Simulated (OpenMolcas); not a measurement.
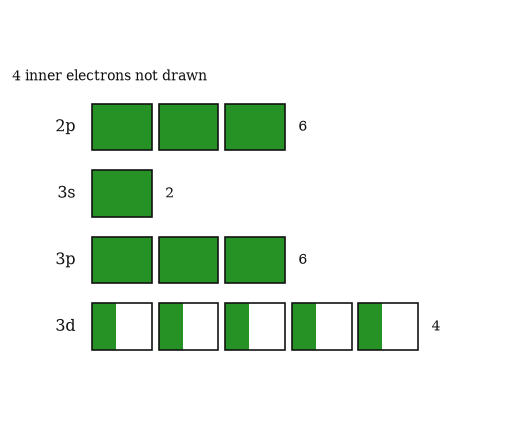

*The outer shells of the leading configuration of the lowest level: a box for each of the 2l + 1 orbitals, shaded by the share of the shell that is filled, with the electron count at the right.*

**Multiconfigurational calculation for Mn³⁺ (part 1 of 2)**

- system: Mn³⁺, among 6 point charges of −2 e at 1.67 Å, octahedron (Oh), whose field is part of the energies.
- method: state-averaged CASSCF, active space 4 electrons in the shell 3d, basis ANO-RCC-VTZP, DKH2 scalar Hamiltonian, spin-orbit coupling by RASSI with atomic mean-field integrals (OpenMolcas)

Input:
```
&GATEWAY
Coord
1

Mn 0.0 0.0 0.0
Basis=ANO-RCC-VTZP
Group=XYZ
NoMove
AngMom=0.0 0.0 0.0
AMFI
XField
3 Angstrom 0
1.670000 0.000000 0.000000 -2.000000
0.000000 1.670000 0.000000 -2.000000
0.000000 0.000000 1.670000 -2.000000
&SEWARD
&RASSCF
FileOrb=start.orb
Symmetry=1
Spin=5
nActEl=4 0 0
Inactive=3 6
Ras2=5 0
CIRoot=5 5 1
SDav=5
CIMx=300
Iter=120 100
PrWF=0.3
OrbListing=Nothing
MaxOrb=0
SupSym
1
15 4 5 6 7 8 12 13 14 15 16 17 18 19 20 21
0
LevShft=1.5
>>> COPY $Project.JobIph JOB001
&RASSCF
FileOrb=start.orb
Symmetry=1
Spin=3
nActEl=4 0 0
Inactive=3 6
Ras2=5 0
CIRoot=45 45 1
SDav=45
CIMx=300
Iter=120 100
PrWF=0.3
OrbListing=Nothing
MaxOrb=0
SupSym
1
15 4 5 6 7 8 12 13 14 15 16 17 18 19 20 21
0
>>> COPY $Project.JobIph JOB002
&RASSCF
FileOrb=start.orb
Symmetry=1
Spin=1
nActEl=4 0 0
Inactive=3 6
Ras2=5 0
CIRoot=50 50 1
SDav=50
CIMx=300
Iter=120 100
PrWF=0.3
OrbListing=Nothing
MaxOrb=0
SupSym
1
15 4 5 6 7 8 12 13 14 15 16 17 18 19 20 21
0
>>> COPY $Project.JobIph JOB003
&RASSI
NrOfJobIphs=3 5 45 50
1 2 3 4 5
1 2 3 4 5 6 7 8 9 10 11 12 13 14 15 16 17 18 19 20 21 22 23 24 25 26 27
28 29 30 31 32 33 34 35 36 37 38 39 40 41 42 43 44 45
1 2 3 4 5 6 7 8 9 10 11 12 13 14 15 16 17 18 19 20 21 22 23 24 25 26 27
28 29 30 31 32 33 34 35 36 37 38 39 40 41 42 43 44 45 46 47 48 49 50
IphNames
JOB001
JOB002
JOB003
EJob
SpinOrbit
DIPRint=1.0
SOCoupling=1000.0
Subsets=2
Property=9
'ANGMOM' 1 'ANGMOM' 2 'ANGMOM' 3 'MLTPL  1' 1 'MLTPL  1' 2 'MLTPL  1' 3
'AMFI' 1 'AMFI' 2 'AMFI' 3
SOProperty=3
'ANGMOM' 1 'ANGMOM' 2 'ANGMOM' 3
```

The file start.orb holds starting orbitals from an earlier step. A driver script formed the levels outside the program, from RASSI's spin-orbit matrix and the active-space energies, averaged over the components of each term or state.

Launched with:
```bash
OMP_NUM_THREADS=1 MOLCAS_MEM=1689 MOLCAS_PROJECT=a pymolcas a.inp > a.log  # once for each step of the input, in one work folder
```

Output (extracts):
```
--- SEWARD ---
Basis set label: MN.ANO-RCC...6S5P3D2F1G.

      Electronic valence basis set:
      ------------------
      Associated Effective Charge  25.000000 au
      Associated Actual Charge     25.000000 au
      Nuclear Model: Point charge

      Shell  nPrim  nBasis  Cartesian Spherical Contaminant
         s      21       6        X
         p      15       5        X
         d      10       3                 X
         f       6       2                 X
         g       4       1                 X
                  Relativistic Douglas-Kroll-Hess integrals:
                    - DKH order of Hamiltonian: 2
                    - DKH order of Properties : 0
                  Atomic mean-field integrals
--- RASSCF ---
Wave function specifications:
      -----------------------------

      Number of closed shell electrons          18
      Number of electrons in active shells       4
      Max number of holes in RAS1 space          0
      Max nr of electrons in RAS3 space          0
      Number of inactive orbitals                9
      Number of active orbitals                  5
      Number of secondary orbitals              45
      Spin quantum number                      2.0
      State symmetry                             1
Orbital specifications:
      -----------------------

      Symmetry species                           1   2
                                                ag  au
      Frozen orbitals                            0   0
      Inactive orbitals                          3   6
      Active orbitals                            5   0
      RAS1 orbitals                              0   0
      RAS2 orbitals                              5   0
      RAS3 orbitals                              0   0
      Secondary orbitals                        22  23
      Deleted orbitals                           0   0
      Number of basis functions                 30  29
      Number of CSFs                             5
      Number of root(s) required                 5
      Iter CI   SX   CI       RASSCF       Energy    max ROT     max BLB   max BLB  Level Ln srch  Step   QN
          iter iter root      energy       change     param      element    value   shift minimum  type update
 Nr of preliminary CI iterations:   1
      Total energies have been shifted. Add                -1000.00 au
        1   1   11    0  -166.66019960    0.00E+00   1.63E-01*   5  11 2 -3.35E-01*  0.44   0.00    SX    NO
        2   1   12    0  -166.81282144   -1.53E-01*  3.42E-02    4  10 2  1.66E-01*  0.59   0.00    SX    NO
        3   1   11    0  -166.82745907   -1.46E-02* -1.50E-02    6  12 2 -3.38E-02*  0.54   0.00    SX    NO
        4   1   11    0  -166.82875865   -1.30E-03*  2.78E-03    5  11 2  1.63E-02*  0.56   0.00    SX    NO
        5   1   10    0  -166.82888755   -1.29E-04* -9.14E-04    5  11 2 -3.74E-03*  0.55   0.79    QN   YES
        6   1    8    0  -166.82890164   -1.41E-05* -2.58E-04    8  16 1  3.11E-04*  0.55   1.07    QN   YES
        7   1    7    0  -166.82890191   -2.69E-07* -4.44E-05    5  11 2  1.03E-04*  0.56   1.20    QN   YES
        8   1    6    0  -166.82890192   -1.20E-08* -4.38E-06    6  12 2  1.10E-05   0.56   1.05    QN   YES
        9   1    4    0  -166.82890192   -1.72E-10  -2.07E-06    8  16 1 -1.80E-06   0.56   1.28    QN   YES
      Convergence after  9 iterations
       10   1    4    0  -166.82890192   -1.21E-11  -2.07E-06    6  12 2 -3.06E-07   0.56   1.28    QN   YES
      Natural orbitals and occupation numbers for root  1
      sym 1:   1.000000   1.000000   1.000000   1.000000   0.000000
      Natural orbitals and occupation numbers for root  2
      sym 1:   1.000000   1.000000   0.000000   1.000000   1.000000
      Natural orbitals and occupation numbers for root  3
      sym 1:  -0.000000   1.000000   1.000000   1.000000   1.000000
::    RASSCF root number  1 Total energy:  -1166.85035387
::    RASSCF root number  2 Total energy:  -1166.85035387
::    RASSCF root number  3 Total energy:  -1166.81460062
::    RASSCF root number  4 Total energy:  -1166.81460062
::    RASSCF root number  5 Total energy:  -1166.81460062
--- RASSCF ---
Wave function specifications:
      -----------------------------

      Number of closed shell electrons          18
      Number of electrons in active shells       4
      Max number of holes in RAS1 space          0
      Max nr of electrons in RAS3 space          0
      Number of inactive orbitals                9
      Number of active orbitals                  5
      Number of secondary orbitals              45
      Spin quantum number                      1.0
      State symmetry                             1
Orbital specifications:
      -----------------------

      Symmetry species                           1   2
                                                ag  au
      Frozen orbitals                            0   0
      Inactive orbitals                          3   6
      Active orbitals                            5   0
      RAS1 orbitals                              0   0
      RAS2 orbitals                              5   0
      RAS3 orbitals                              0   0
      Secondary orbitals                        22  23
      Deleted orbitals                           0   0
      Number of basis functions                 30  29
      Number of CSFs                            45
      Number of root(s) required                45
      Iter CI   SX   CI       RASSCF       Energy    max ROT     max BLB   max BLB  Level Ln srch  Step   QN
          iter iter root      energy       change     param      element    value   shift minimum  type update
 Nr of preliminary CI iterations:   1
      Total energies have been shifted. Add                -1000.00 au
        1   1   15    0  -166.66667529    0.00E+00   8.91E-02    5  13 1 -1.77E-02*  0.00   0.00    SX    NO
        2   1   18    0  -166.66081961    5.86E-03*  1.44E-01*   6  10 2 -4.27E-02*  0.00   0.00    SX    NO
        3   1   21    0  -166.65665709    4.16E-03* -2.90E-01*   6  10 2  5.40E-02*  0.00   0.00    SX    NO
        4   1   13    0  -166.57139129    8.53E-02* -2.71E-01*   6  10 2 -1.46E-01*  0.00   0.00    SX    NO
        5   1   22    0  -166.64667926   -7.53E-02* -1.16E-01*   6  10 2  1.70E-01*  0.00   0.68    QN   YES
        6   1   18    0  -166.66152732   -1.48E-02* -2.40E-02    6  10 2  4.41E-02*  0.00   0.77    QN   YES
        7   1   18    0  -166.66340095   -1.87E-03* -2.45E-02    6  10 2 -5.09E-02*  0.00   0.65    QN   YES
        8   1   18    0  -166.66140497    2.00E-03*  6.97E-02    5  13 1  2.67E-02*  0.00   0.02    SX   YES
        9   1   18    0  -166.66795281   -6.55E-03*  1.38E-02    6  10 2  2.06E-02*  0.00   0.87    QN   YES
       10   1   15    0  -166.66815663   -2.04E-04* -6.63E-03    5  18 1  2.36E-03*  0.00   0.69    QN   YES
       11   1   15    0  -166.66825264   -9.60E-05*  1.09E-03    6  10 2 -1.04E-03*  0.00   1.14    QN   YES
       12   1   11    0  -166.66825559   -2.95E-06* -1.09E-04    6  10 2  8.20E-05   0.00   0.92    QN   YES
       13   1    8    0  -166.66825562   -3.13E-08* -2.49E-05    6  19 1  1.60E-05   0.00   0.93    QN   YES
       14   1    8    0  -166.66825562   -9.99E-10   8.22E-06    6  19 1 -3.45E-06   0.00   0.80    QN   YES
      Convergence after 14 iterations
       15   1    8    0  -166.66825562   -1.05E-10   8.22E-06    7  20 1  1.16E-06   0.00   0.80    QN   YES
      Natural orbitals and occupation numbers for root  1
      sym 1:   1.001305   0.998251   0.036062   1.847801   0.116582
      Natural orbitals and occupation numbers for root  2
      sym 1:   1.850977   0.997044   0.113840   1.001806   0.036333
      Natural orbitals and occupation numbers for root  3
      sym 1:   1.002490   1.849320   0.115342   0.996719   0.036130
::    RASSCF root number  1 Total energy:  -1166.76957914
::    RASSCF root number  2 Total energy:  -1166.76957901
::    RASSCF root number  3 Total energy:  -1166.76957897
::    RASSCF root number  4 Total energy:  -1166.74215190
::    RASSCF root number  5 Total energy:  -1166.74215180
::    RASSCF root number  6 Total energy:  -1166.73924898
::    RASSCF root number  7 Total energy:  -1166.73924894
::    RASSCF root number  8 Total energy:  -1166.73924880
::    RASSCF root number  9 Total energy:  -1166.73584926
::    RASSCF root number 10 Total energy:  -1166.73584924
::    RASSCF root number 11 Total energy:  -1166.73584917
::    RASSCF root number 12 Total energy:  -1166.72639795
::    RASSCF root number 13 Total energy:  -1166.72105519
::    RASSCF root number 14 Total energy:  -1166.70731362
::    RASSCF root number 15 Total energy:  -1166.70731359
::    RASSCF root number 16 Total energy:  -1166.70731354
::    RASSCF root number 17 Total energy:  -1166.70411506
::    RASSCF root number 18 Total energy:  -1166.70411499
::    RASSCF root number 19 Total energy:  -1166.70049291
::    RASSCF root number 20 Total energy:  -1166.70049290
::    RASSCF root number 21 Total energy:  -1166.70049287
::    RASSCF root number 22 Total energy:  -1166.69141324
::    RASSCF root number 23 Total energy:  -1166.69141323
::    RASSCF root number 24 Total energy:  -1166.69141322
::    RASSCF root number 25 Total energy:  -1166.66963380
::    RASSCF root number 26 Total energy:  -1166.66963379
::    RASSCF root number 27 Total energy:  -1166.66963378
::    RASSCF root number 28 Total energy:  -1166.66588052
::    RASSCF root number 29 Total energy:  -1166.66588050
::    RASSCF root number 30 Total energy:  -1166.66588049
--- RASSCF ---
Wave function specifications:
      -----------------------------

      Number of closed shell electrons          18
      Number of electrons in active shells       4
      Max number of holes in RAS1 space          0
      Max nr of electrons in RAS3 space          0
      Number of inactive orbitals                9
      Number of active orbitals                  5
      Number of secondary orbitals              45
      Spin quantum number                      0.0
      State symmetry                             1
Orbital specifications:
      -----------------------

      Symmetry species                           1   2
                                                ag  au
      Frozen orbitals                            0   0
      Inactive orbitals                          3   6
      Active orbitals                            5   0
      RAS1 orbitals                              0   0
      RAS2 orbitals                              5   0
      RAS3 orbitals                              0   0
      Secondary orbitals                        22  23
      Deleted orbitals                           0   0
      Number of basis functions                 30  29
      Number of CSFs                            50
      Number of root(s) required                50
      Iter CI   SX   CI       RASSCF       Energy    max ROT     max BLB   max BLB  Level Ln srch  Step   QN
          iter iter root      energy       change     param      element    value   shift minimum  type update
 Nr of preliminary CI iterations:   1
      Total energies have been shifted. Add                -1000.00 au
        1   1   11    0  -166.58875806    0.00E+00   4.13E-02    4  12 1 -8.65E-03*  0.00   0.00    SX    NO
        2   1   16    0  -166.58768495    1.07E-03* -7.13E-02    6  11 2 -2.05E-02*  0.00   0.00    SX    NO
        3   1   17    0  -166.58553612    2.15E-03*  1.50E-01*   6  11 2  2.96E-02*  0.00   0.00    SX    NO
        4   1   15    0  -166.56494446    2.06E-02* -1.88E-01*   6  11 2 -7.22E-02*  0.00   0.00    SX    NO
        5   1   20    0  -166.57372157   -8.78E-03* -1.27E-01*   6  11 2  9.42E-02*  0.00   0.53    SX   YES
        6   1   14    0  -166.58556756   -1.18E-02* -8.02E-03    4  12 1  1.56E-02*  0.00   0.71    QN   YES
        7   1   16    0  -166.58606027   -4.93E-04*  4.70E-03    6  11 2 -2.50E-02*  0.00   0.95    QN   YES
        8   1   16    0  -166.58587316    1.87E-04* -5.31E-02    4  12 1  1.84E-02*  0.00  -0.27    SX   YES
        9   1   16    0  -166.58886738   -2.99E-03*  1.71E-02    6  11 2  1.57E-02*  0.00   0.77    QN   YES
       10   1   14    0  -166.58912940   -2.62E-04* -4.92E-03    4  12 1  2.34E-03*  0.00   0.71    QN   YES
       11   1   13    0  -166.58919581   -6.64E-05* -1.48E-03    4  12 1  6.25E-04*  0.00   1.27    QN   YES
       12   1   10    0  -166.58919920   -3.39E-06* -1.02E-04    6  11 2  6.02E-05   0.00   0.93    QN   YES
       13   1    7    0  -166.58919922   -1.99E-08* -4.90E-06    3  11 1 -2.82E-06   0.00   0.98    QN   YES
       14   1    6    0  -166.58919922   -4.23E-11   1.72E-06    6  19 1 -7.89E-07   0.00   0.83    QN   YES
      Convergence after 14 iterations
       15   1    6    0  -166.58919922   -3.87E-12   1.72E-06    7  20 1 -1.92E-07   0.00   0.83    QN   YES
      Natural orbitals and occupation numbers for root  1
      sym 1:   1.033816   0.957278   0.083344   1.801029   0.124532
      Natural orbitals and occupation numbers for root  2
      sym 1:   1.788315   0.985305   0.128217   1.005218   0.092945
      Natural orbitals and occupation numbers for root  3
      sym 1:   1.041200   1.801616   0.082740   0.950316   0.124128
::    RASSCF root number  1 Total energy:  -1166.71685230
::    RASSCF root number  2 Total energy:  -1166.71685229
::    RASSCF root number  3 Total energy:  -1166.71685229
::    RASSCF root number  4 Total energy:  -1166.71278068
::    RASSCF root number  5 Total energy:  -1166.71278067
::    RASSCF root number  6 Total energy:  -1166.69320319
::    RASSCF root number  7 Total energy:  -1166.68975959
::    RASSCF root number  8 Total energy:  -1166.68864292
::    RASSCF root number  9 Total energy:  -1166.68864291
::    RASSCF root number 10 Total energy:  -1166.68864291
::    RASSCF root number 11 Total energy:  -1166.68177683
::    RASSCF root number 12 Total energy:  -1166.68177683
::    RASSCF root number 13 Total energy:  -1166.68177682
::    RASSCF root number 14 Total energy:  -1166.65930107
::    RASSCF root number 15 Total energy:  -1166.65930106
::    RASSCF root number 16 Total energy:  -1166.65433159
::    RASSCF root number 17 Total energy:  -1166.65433158
::    RASSCF root number 18 Total energy:  -1166.65433158
::    RASSCF root number 19 Total energy:  -1166.64033540
::    RASSCF root number 20 Total energy:  -1166.64033538
::    RASSCF root number 21 Total energy:  -1166.63929725
::    RASSCF root number 22 Total energy:  -1166.62134185
::    RASSCF root number 23 Total energy:  -1166.62134185
::    RASSCF root number 24 Total energy:  -1166.62134184
::    RASSCF root number 25 Total energy:  -1166.60873225
::    RASSCF root number 26 Total energy:  -1166.60873224
::    RASSCF root number 27 Total energy:  -1166.60873223
::    RASSCF root number 28 Total energy:  -1166.59151521
::    RASSCF root number 29 Total energy:  -1166.59151520
::    RASSCF root number 30 Total energy:  -1166.59151519
```

(Continued in part 2.) Outcome of the run: converged.

The OpenMolcas run behind this needed 29 s of wall time on one thread (processor not recorded).
